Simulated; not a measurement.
# C2H8AlBO: molecular dynamics (part 1 of 2)

- system: C2H8AlBO
- method: RKS r2SCAN/def2-SVP

The geometry comes from this level: PBE0-D4/def2-TZVP. Figures and captions count atoms from 1; the log counts them from 0 in places.

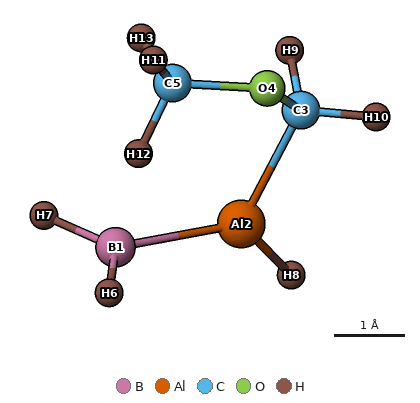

Figure 1. The starting structure (ball-and-stick view, seen at a tilt; atoms are numbered from 1 in the order of the input). Sticks mark near contacts. Bond lengths as drawn: Al–B 2.09 Å, Al–C 2.01 Å, Al–H 1.59 Å, B–H 1.20 Å, C–H 1.09 to 1.14 Å and C–O 1.37 to 1.43 Å.

Input
```yaml
crystal:
  periodic: [false, false, false]
  atoms:
    - {symbol: B, position_ang: [-1.615296, 0.918826, -0.336315]}
    - {symbol: Al, position_ang: [-0.755991, 0.244478, 1.449984]}
    - {symbol: C, position_ang: [1.035888, -0.560946, 1.048840]}
    - {symbol: O, position_ang: [1.571370, -0.101550, -0.193386]}
    - {symbol: C, position_ang: [0.715366, -0.245057, -1.257107]}
    - {symbol: H, position_ang: [-1.440222, 2.024471, -0.774454]}
    - {symbol: H, position_ang: [-2.329404, 0.213732, -0.997763]}
    - {symbol: H, position_ang: [-1.281376, 0.204121, 2.952407]}
    - {symbol: H, position_ang: [0.965249, -1.662881, 1.033733]}
    - {symbol: H, position_ang: [1.787895, -0.320407, 1.805317]}
    - {symbol: H, position_ang: [1.236750, 0.041222, -2.171823]}
    - {symbol: H, position_ang: [-0.169031, 0.465132, -1.189997]}
    - {symbol: H, position_ang: [0.299102, -1.255741, -1.354537]}
basis:
  gaussian: {orbitals: def2-SVP}
hamiltonian: {xc: {name: r2SCAN}}
md: {timestep: 0.5 fs, n_steps: 20, ensemble: nvt_langevin, temperature: 1500, initial_velocities: maxwell_boltzmann, friction: 0.01, seed: 826}
```

Run on 4 threads of AMD EPYC, 15 GiB of memory available, shared host.

Run as:
```bash
dft run in.yaml --threads 4 --pin off --events-out ev --progress --plain --max-ram 10444MiB
```

The program's output
```
Functional definition: r2SCAN
  name "r2SCAN"
  cite "Furness, Kaplan, Ning, Perdew & Sun, J. Phys. Chem. Lett. 11, 8208 (2020) doi:10.1021/acs.jpclett.0c02405"
  cite "Furness, Kaplan, Ning, Perdew & Sun, J. Phys. Chem. Lett. 11, 9248 (2020) doi:10.1021/acs.jpclett.0c03077"
  parent r2scan
  parameter k0 = 0.174
  parameter k1 = 0.065
  parameter a1 = 4.9479
  exchange = r2scan_x(k0 = k0, k1 = k1, a1 = a1)
  correlation = r2scan_c
1270 factors; their error is unknown
mean field evaluation 1: about -11506.4337 eV, gradient 4.8e1 eV
mean field evaluation 2: about -11499.4029 eV, gradient 7.1e1 eV
mean field evaluation 4: about -11512.8240 eV, gradient 3.9e0 eV
mean field evaluation 8: about -11512.8685 eV, gradient 1.5e-1 eV
mean field evaluation 16: about -11512.8143 eV, gradient 1.4e-4 eV
mean field -11512.81431249 eV, -423.0881223183 hartree, gradient 5.4e-5 eV, S^2 0.000000; 0 other end points of the search recorded, 0 dependent functions left out
the calculation of the forces begins
reference -11512.81432478 eV, -423.0881227698 hartree; 23, 23 occupied and 91, 91 virtual orbitals, 1270 factors
md step     0: t =     0.00 fs  T =  1384.6 K  F+E_penalty+E_count = -11512.81431249 eV  E_kin = 2.326680 eV  (28 SCF iters)
these checks for a lower state are left out or cut short: starts, cluster_reference, orbital_swaps, neighbouring_geometries, increment
1270 factors; their error is unknown
mean field -11512.77459027 eV, -423.0866625535 hartree, gradient 2.1e-5 eV, S^2 0.000000; 0 other end points of the search recorded, 0 dependent functions left out
[... from here on the field's lines of each further geometry are left out, up to the last ...]
md step     1: t =     0.50 fs  T =  1370.7 K  F+E_penalty+E_count = -11512.77459027 eV  E_kin = 2.303239 eV  (30 SCF iters)
md step     2: t =     1.00 fs  T =  1377.0 K  F+E_penalty+E_count = -11512.66041993 eV  E_kin = 2.313828 eV  (30 SCF iters)
md step     3: t =     1.50 fs  T =  1341.4 K  F+E_penalty+E_count = -11512.49299084 eV  E_kin = 2.253987 eV  (30 SCF iters)
md step     4: t =     2.00 fs  T =  1258.7 K  F+E_penalty+E_count = -11512.31514264 eV  E_kin = 2.115076 eV  (30 SCF iters)
md step     5: t =     2.50 fs  T =  1177.1 K  F+E_penalty+E_count = -11512.17446929 eV  E_kin = 1.977958 eV  (30 SCF iters)
md step     6: t =     3.00 fs  T =  1126.5 K  F+E_penalty+E_count = -11512.10446803 eV  E_kin = 1.892902 eV  (30 SCF iters)
md step     7: t =     3.50 fs  T =  1087.7 K  F+E_penalty+E_count = -11512.08082401 eV  E_kin = 1.827685 eV  (30 SCF iters)
md step     8: t =     4.00 fs  T =  1092.4 K  F+E_penalty+E_count = -11512.05476104 eV  E_kin = 1.835706 eV  (30 SCF iters)
md step     9: t =     4.50 fs  T =  1049.9 K  F+E_penalty+E_count = -11512.00467786 eV  E_kin = 1.764292 eV  (30 SCF iters)
md step    10: t =     5.00 fs  T =   985.6 K  F+E_penalty+E_count = -11511.92735654 eV  E_kin = 1.656212 eV  (30 SCF iters)
md step    11: t =     5.50 fs  T =   938.8 K  F+E_penalty+E_count = -11511.82344470 eV  E_kin = 1.577534 eV  (30 SCF iters)
md step    12: t =     6.00 fs  T =   885.8 K  F+E_penalty+E_count = -11511.69951215 eV  E_kin = 1.488493 eV  (30 SCF iters)
md step    13: t =     6.50 fs  T =   803.4 K  F+E_penalty+E_count = -11511.57800717 eV  E_kin = 1.349963 eV  (30 SCF iters)
md step    14: t =     7.00 fs  T =   761.2 K  F+E_penalty+E_count = -11511.47782314 eV  E_kin = 1.279061 eV  (30 SCF iters)
md step    15: t =     7.50 fs  T =   751.7 K  F+E_penalty+E_count = -11511.40890168 eV  E_kin = 1.263188 eV  (30 SCF iters)
md step    16: t =     8.00 fs  T =   763.6 K  F+E_penalty+E_count = -11511.38535206 eV  E_kin = 1.283061 eV  (30 SCF iters)
md step    17: t =     8.50 fs  T =   763.0 K  F+E_penalty+E_count = -11511.40623750 eV  E_kin = 1.282047 eV  (30 SCF iters)
md step    18: t =     9.00 fs  T =   858.2 K  F+E_penalty+E_count = -11511.46016406 eV  E_kin = 1.442070 eV  (29 SCF iters)
md step    19: t =     9.50 fs  T =   882.3 K  F+E_penalty+E_count = -11511.52992777 eV  E_kin = 1.482536 eV  (30 SCF iters)
the calculation of the forces begins
reference -11511.60964916 eV, -423.0438517572 hartree; 23, 23 occupied and 91, 91 virtual orbitals, 1270 factors
1270 factors; their error is unknown
mean field evaluation 192: about -11511.6096 eV, gradient 3.2e-2 eV
mean field -11511.60963700 eV, -423.0438513103 hartree, gradient 2.3e-5 eV, S^2 0.000000; 1 other end points of the search recorded, 0 dependent functions left out
the calculation of the forces begins
reference -11511.60964916 eV, -423.0438517572 hartree; 23, 23 occupied and 91, 91 virtual orbitals, 1270 factors
md step    20: t =    10.00 fs  T =   970.9 K  F+E_penalty+E_count = -11511.60963700 eV  E_kin = 1.631472 eV  (29 SCF iters)
```

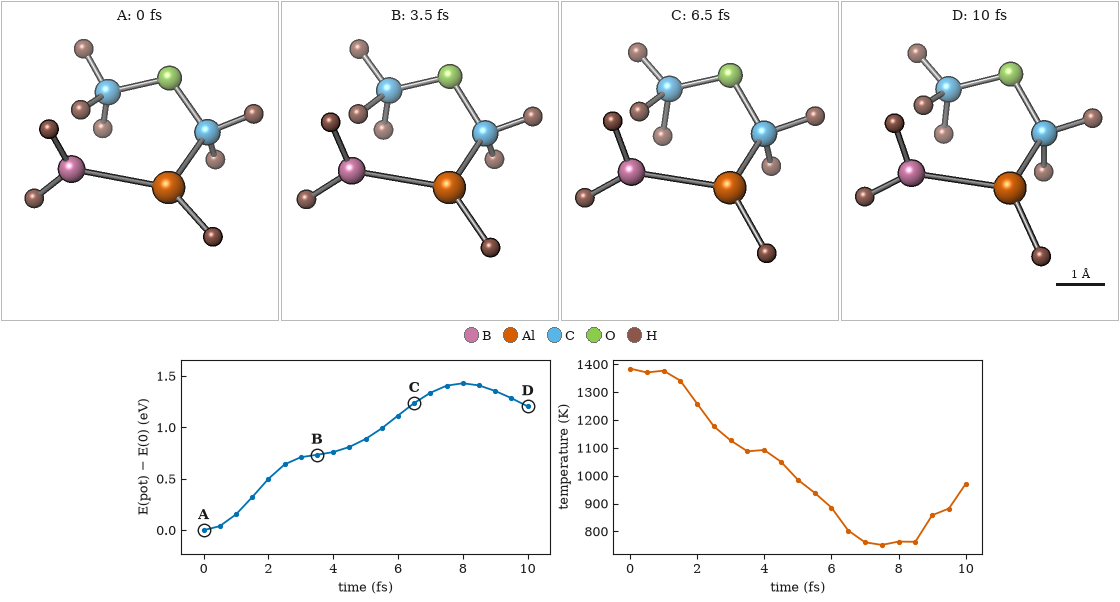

Figure 2. Frames of the molecular dynamics (ball-and-stick, seen at a tilt) above the curves, on which the letters mark them. The trajectory kept here has 21 frames over 10 fs. The temperature starts at 1385 K, ranges from 752 to 1385 K and averages 851 K over the second half. The potential energy ends 1.205 eV above its first value. After an unweighted best fit of the last frame on the first, the root-mean-square displacement is 0.23 Å, and H8 has moved furthest (0.38 Å).

```
Total energy: -11511.60964916 eV, -423.0438517572 hartree
Atom 0 at    -1.592242     0.941180    -0.373615 Å, force     1.106010     0.787092     0.467240 eV/Å
Atom 1 at    -0.782040     0.291511     1.462217 Å, force    -1.629439    -0.247716    -0.171470 eV/Å
Atom 2 at     0.909003    -0.518321     1.074418 Å, force     2.209845    -2.905169    -1.491814 eV/Å
Atom 3 at     1.701362    -0.201942    -0.180761 Å, force    -1.590155     0.020906     1.346759 eV/Å
Atom 4 at     0.826965    -0.215072    -1.237163 Å, force    -1.495073    -2.689157    -0.085539 eV/Å
Atom 5 at    -1.039220     1.870976    -0.884335 Å, force     0.055415     0.932031     0.187817 eV/Å
Atom 6 at    -2.395463     0.631827    -1.159571 Å, force    -0.909242    -0.950384    -0.504218 eV/Å
Atom 7 at    -1.728585    -0.188608     2.703253 Å, force     0.631938     0.309737    -0.039425 eV/Å
Atom 8 at     0.506218    -1.689179     0.973943 Å, force     0.355270     2.180747    -0.270494 eV/Å
Atom 9 at     1.750139    -0.797988     1.710379 Å, force     0.051851     0.525373     0.950452 eV/Å
Atom 10 at     1.219475    -0.049781    -2.229047 Å, force     1.019534     0.031067    -0.427220 eV/Å
Atom 11 at     0.033126     0.523983    -1.182623 Å, force    -0.826995     1.260980     0.331837 eV/Å
Atom 12 at     0.197044    -1.188848    -1.248987 Å, force     1.021040     0.744493    -0.293925 eV/Å
Dipole moment:     0.038330     0.011646     0.082625 e Å
```

Trajectory as extended XYZ (Å, eV, eV/Å), 21 frames, from step=0 to step=20
```
13
Properties=species:S:1:pos:R:3:forces:R:3 step=0 time_fs=0.0 energy=-11512.81431 temperature=1384.6
B    -1.6153    0.9188   -0.3363    0.2096  -0.1398   0.2451
Al   -0.7560    0.2445    1.4500   -0.1663   0.1127  -0.0142
C     1.0359   -0.5609    1.0488   -0.1422   0.1808  -0.1169
O     1.5714   -0.1016   -0.1934    0.0309   0.0964  -0.0983
C     0.7154   -0.2451   -1.2571    0.3838  -0.0342   0.2058
H    -1.4402    2.0245   -0.7745    0.0238   0.2765  -0.1055
H    -2.3294    0.2137   -0.9978   -0.1980  -0.1612  -0.1594
H    -1.2814    0.2041    2.9524    0.0175  -0.0204   0.0490
H     0.9652   -1.6629    1.0337   -0.0136  -0.3497   0.0246
H     1.7879   -0.3204    1.8053    0.2338   0.0329   0.2472
H     1.2368    0.0412   -2.1718    0.1276   0.0896  -0.2787
H    -0.1690    0.4651   -1.1900   -0.3322   0.2218   0.0513
H     0.2991   -1.2557   -1.3545   -0.1748  -0.3055  -0.0499
13
Properties=species:S:1:pos:R:3:forces:R:3 step=1 time_fs=0.5 energy=-11512.77459 temperature=1370.7
B    -1.6160    0.9184   -0.3351    0.1450   0.0274  -0.1524
Al   -0.7569    0.2466    1.4513   -0.3038   0.1096   0.0434
C     1.0247   -0.5587    1.0480   -0.1125   0.5878  -0.4149
O     1.5788   -0.1066   -0.1943   -0.1006   0.1716  -0.0025
C     0.7231   -0.2449   -1.2537    0.3968   0.8250  -0.1121
H    -1.4094    2.0304   -0.7874   -0.0691  -0.0203   0.0590
H    -2.3482    0.2269   -1.0185    0.0066   0.0156   0.0597
H    -1.3062    0.1773    2.9505    0.0707  -0.0030  -0.0199
H     0.9579   -1.6415    1.0366   -0.1707  -1.0239  -0.0736
H     1.7830   -0.3561    1.7884    0.5536   0.2646   0.6516
H     1.2415    0.0368   -2.1836   -0.0370   0.0248   0.0322
H    -0.1884    0.4593   -1.1944    0.0323   0.1229   0.0823
H     0.2966   -1.2277   -1.3380   -0.4114  -1.1022  -0.1527
13
Properties=species:S:1:pos:R:3:forces:R:3 step=2 time_fs=1.0 energy=-11512.66042 temperature=1377.0
B    -1.6161    0.9184   -0.3342    0.0931   0.1850  -0.5330
Al   -0.7577    0.2489    1.4529   -0.4471   0.1057   0.0993
C     1.0132   -0.5570    1.0477   -0.0757   1.0705  -0.7069
O     1.5859   -0.1121   -0.1951   -0.2170   0.2418   0.0902
C     0.7311   -0.2448   -1.2509    0.4728   1.6285  -0.4525
H    -1.3788    2.0364   -0.8004   -0.1709  -0.2870   0.2149
H    -2.3668    0.2405   -1.0387    0.2075   0.1727   0.2737
H    -1.3322    0.1502    2.9479    0.1275   0.0175  -0.0899
H     0.9505   -1.6214    1.0401   -0.3368  -1.7466  -0.1777
H     1.7780   -0.3922    1.7725    0.8759   0.4714   1.0384
H     1.2459    0.0314   -2.1979   -0.2006  -0.0429   0.3746
H    -0.2060    0.4533   -1.1975    0.3409   0.0717   0.1114
H     0.2924   -1.2013   -1.3218   -0.6696  -1.8881  -0.2426
13
Properties=species:S:1:pos:R:3:forces:R:3 step=3 time_fs=1.5 energy=-11512.49299 temperature=1341.4
B    -1.6155    0.9183   -0.3341    0.0642   0.3526  -0.8826
Al   -0.7584    0.2515    1.4544   -0.5981   0.0896   0.1659
C     1.0019   -0.5556    1.0479   -0.0009   1.5529  -0.9505
O     1.5930   -0.1180   -0.1954   -0.3213   0.3134   0.1724
C     0.7391   -0.2443   -1.2482    0.5402   2.2511  -0.7763
H    -1.3490    2.0423   -0.8129   -0.2753  -0.5256   0.3617
H    -2.3837    0.2557   -1.0599    0.3877   0.2938   0.4696
H    -1.3604    0.1220    2.9449    0.1931   0.0437  -0.1720
H     0.9446   -1.6043    1.0441   -0.5117  -2.4379  -0.2876
H     1.7739   -0.4297    1.7584    1.1623   0.6523   1.3690
H     1.2475    0.0257   -2.2132   -0.3199  -0.0972   0.6933
H    -0.2210    0.4471   -1.2004    0.5851   0.0633   0.1465
H     0.2870   -1.1784   -1.3064   -0.9054  -2.5520  -0.3095
13
Properties=species:S:1:pos:R:3:forces:R:3 step=4 time_fs=2.0 energy=-11512.31514 temperature=1258.7
B    -1.6146    0.9183   -0.3347    0.0614   0.5138  -1.1789
Al   -0.7589    0.2543    1.4555   -0.7581   0.0620   0.2544
C     0.9914   -0.5538    1.0484    0.1242   1.8498  -1.1198
O     1.6001   -0.1242   -0.1955   -0.3946   0.3803   0.2742
C     0.7474   -0.2431   -1.2450    0.4918   2.5719  -1.0841
H    -1.3197    2.0473   -0.8239   -0.3773  -0.7177   0.4882
H    -2.3987    0.2724   -1.0803    0.5387   0.3766   0.6363
H    -1.3893    0.0921    2.9423    0.2697   0.0767  -0.2738
H     0.9390   -1.5931    1.0491   -0.6789  -2.9045  -0.3994
H     1.7714   -0.4687    1.7466    1.3815   0.8014   1.6160
H     1.2464    0.0192   -2.2272   -0.3846  -0.1244   0.9535
H    -0.2328    0.4428   -1.2013    0.7789   0.0711   0.1791
H     0.2803   -1.1608   -1.2923   -1.0527  -2.9570  -0.3457
13
Properties=species:S:1:pos:R:3:forces:R:3 step=5 time_fs=2.5 energy=-11512.17447 temperature=1177.1
B    -1.6135    0.9184   -0.3361    0.0740   0.6528  -1.4145
Al   -0.7593    0.2570    1.4565   -0.9324   0.0358   0.3480
C     0.9813   -0.5510    1.0489    0.3950   1.8845  -1.1432
O     1.6071   -0.1304   -0.1957   -0.4415   0.4349   0.4023
C     0.7561   -0.2415   -1.2416    0.2394   2.4653  -1.3573
H    -1.2911    2.0504   -0.8332   -0.4726  -0.8580   0.5895
H    -2.4117    0.2898   -1.0996    0.6645   0.4300   0.7751
H    -1.4192    0.0627    2.9400    0.3555   0.1136  -0.3842
H     0.9305   -1.5879    1.0537   -0.8201  -3.0577  -0.4995
H     1.7716   -0.5063    1.7382    1.4323   0.8989   1.6978
H     1.2439    0.0107   -2.2386   -0.3961  -0.1193   1.1338
H    -0.2405    0.4398   -1.2005    0.9246   0.0912   0.2029
H     0.2710   -1.1508   -1.2806   -1.0226  -2.9720  -0.3508
13
Properties=species:S:1:pos:R:3:forces:R:3 step=6 time_fs=3.0 energy=-11512.10447 temperature=1126.5
B    -1.6127    0.9181   -0.3381    0.1062   0.7616  -1.5657
Al   -0.7597    0.2596    1.4577   -1.1189   0.0176   0.4266
C     0.9710   -0.5469    1.0493    0.8800   1.5056  -0.9828
O     1.6141   -0.1364   -0.1957   -0.4859   0.4754   0.5346
C     0.7648   -0.2389   -1.2385   -0.2204   1.9315  -1.6038
H    -1.2632    2.0490   -0.8416   -0.5542  -0.9303   0.6600
H    -2.4223    0.3078   -1.1160    0.7503   0.4460   0.8709
H    -1.4492    0.0361    2.9372    0.4424   0.1508  -0.4854
H     0.9181   -1.5911    1.0565   -0.9138  -2.7546  -0.5732
H     1.7752   -0.5406    1.7347    1.2365   0.9472   1.5623
H     1.2389    0.0004   -2.2490   -0.3568  -0.0858   1.2592
H    -0.2427    0.4370   -1.1993    1.0163   0.1295   0.2238
H     0.2591   -1.1487   -1.2730   -0.7817  -2.5947  -0.3265
```

The run behind this (13 atoms in its input) needed 15 s (wall time) on 4 threads of AMD EPYC 9R45. The machine was shared, and the program was a development build.
